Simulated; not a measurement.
Related calculations, starting from GaN (P6_3mc).

The database entry behind the starting cell has ideal inner coordinates that were not refined, so it need not match the best structure at ambient conditions.

```
Ga N
1.0
     3.19000    0.00000    0.00000
    -1.59500    2.76262    0.00000
     0.00000    0.00000    5.18900
Ga N
2 2
Direct
  0.66667 0.33333 0.00000
  0.33333 0.66667 0.50000
  0.66667 0.33333 0.37500
  0.33333 0.66667 0.87500
```

The cell and positions come from the Crystallography Open Database and are kept as given unless a step says otherwise.

Gaps on one mesh (9×9×4 mesh, 190 empty bands, screening to 150 eV, PAW set soft_1 files) as the start is changed. Program: an electronic-structure code.

```
          run  U (eV)  start gap (eV)  G0W0 gap (eV)
          PBE       0           1.891          3.041
PBE+U(Ga-d,3)       3           1.923          3.050
PBE+U(Ga-d,5)       5           1.942          3.058
```

Question: Fit the last column against U by a straight line and predict the withheld run, PBE+U(Ga-d,2) (U = 2). How good is the prediction?

Least squares: the means are x = 2.667 and y = 3.049 eV; Σ(x − x̄)(y − ȳ) = 0.04338 and Σ(x − x̄)² = 12.67, so the slope is 0.003425.

G0W0: 3.040 +0.00342 x eV, with an r.m.s. residual of 0.001 eV. It predicts 3.047 eV; the run gave 3.046 eV, a miss of −0.001 eV, 6 % of the range of the series. The prediction is good.

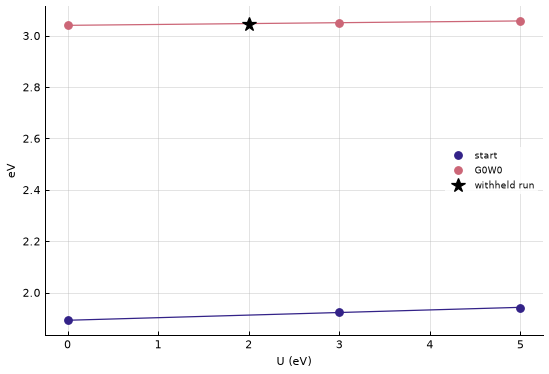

The fit and the withheld run.

The slopes are 0.010 (start) and 0.003 (G0W0) eV per unit.

Limits: not at the basis limit; no spin-orbit coupling.

Measured cost of this study's runs, whether or not they are used above (G0W0, GaN, 4 atoms, k-mesh 9×9×4, cutoff 420 eV, 190 empty bands, screening cutoff 150 eV, contour deformation), all on 1 × NVIDIA H100 80GB HBM3 (shared by up to 3 runs) with 4 threads of AMD EPYC 7R13 (Zen 3), shared host:

| level | runs | wall time |
| --- | --- | --- |
| PBE | 1 | 28 s |
| PBE+U | 3 | 27 to 34 s each |

[Paths, hosts, dates, memory and timing lines, banners, echoed tables and standing remarks are left out of the program output.]

[Logs are printed without paths, hosts, clocks, repeated set-up lines and the standing remarks that a program may print on its own settings, such as how far it seeks lower states.]

[Runs of the session that timed out or met a known fault of the program may be left out.]

[Cells called generated may have been cut or substituted from an entry of the Crystallography Open Database or the Materials Project.]

[Hosts, paths, dates, database ids (printed as entryN), source tags and the programs' standing remarks are cut or masked in the printed files.]
